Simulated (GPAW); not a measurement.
Computed O K edges (GPAW, LDA, full core hole (charged cell), supercells with 6.3 to 6.6 Å between holes, Gaussian full width 0.9 eV up to 4 eV, rising linearly to 3.5 eV at 25 eV) of these absorbers are given in random order:
A. NaHO (P2_1): 1 H at 0.97 Å, 3 Na at 2.30 to 2.38 Å and 2 Na at 2.46 to 2.49 Å (6-fold, site symmetry 1)
B. NaHO (Cmcm): 1 H at 0.97 Å, 1 Na at 2.28 Å and 4 Na at 2.40 Å (distorted octahedral, site symmetry m2m)

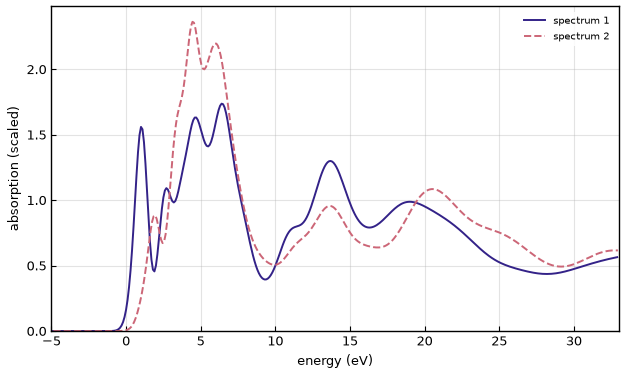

Energy from 526.0 eV of photon energy (total-energy differences plus the lowest empty eigenvalue of the charged cell, less 8.8 eV, the free-atom term for the hole's spin); mean of 1 over the first 20 eV. In the free atom LDA prices this hole about 4 eV below PBE, which is itself good to a few eV.

**Question.** Which spectrum belongs to which crystal?

Spectrum 1 is B (rising edge 526.4 eV, maxima 1.0 eV (1.56), 4.7 eV (1.63) and 6.4 eV (1.74) above its zero). Spectrum 2 is A (rising edge 527.5 eV, maxima 1.5 eV (0.88), 4.0 eV (2.36) and 5.5 eV (2.20) above its zero). After the best relative shift (up to 4 eV allowed) the shapes differ by 34 % r.m.s. (of the curve's own r.m.s. level). Between 0 and 20 eV on the axis shown, they part most near 1.0 eV, where NaHO (Cmcm) is higher by 1.3. The rising edges span 1.1 eV, lowest for NaHO (Cmcm). The computed edges of the forms differ. How much of a difference is left by the finite cells wasn't tested for these crystals.

 Lifetime broadening is put in by hand, and intensities beyond about 20 eV depend on it. Meshes are coarse enough for small ripples in NaHO (P2_1) and NaHO (Cmcm). Some cells keep the holes under 6.5 Å apart, so shapes are probably not fully converged. The structures are entries of the Materials Project (computed), used as given.

Wall times in the study that this comes from, which may hold more runs than are used here (GPAW, LDA, NaHO, cutoff 500 eV), on shared hosts:

| run | atoms | k-mesh | spectrum's k-mesh | empty bands | core hole | hardware | wall time |
| --- | --- | --- | --- | --- | --- | --- | --- |
| SCF | 6 | 8×8×7 | – | – | – | 4 MPI ranks of Arm Neoverse V1 | 31 s |
| SCF | 24 | 3×3×3 | – | – | – | 4 MPI ranks of Arm Neoverse V1 | 52 s |
| core-level spectrum | 24 | 3×3×3 | 4×4×4 | 149 | FCH | 4 MPI ranks of Arm Neoverse V1 | 5.7 min |
| SCF | 6 | 8×7×5 | – | – | – | 4 MPI ranks of Arm Neoverse V2 | 20 s |
| SCF | 24 | 3×3×3 | – | – | – | 4 MPI ranks of Arm Neoverse V2 | 47 s |
| core-level spectrum | 24 | 3×3×3 | 4×4×3 | 141 | FCH | 4 MPI ranks of Arm Neoverse V2 | 4.6 min |

[Hosts, paths, dates, database ids (printed as entryN), source tags and the programs' standing remarks are cut or masked in the printed files.]
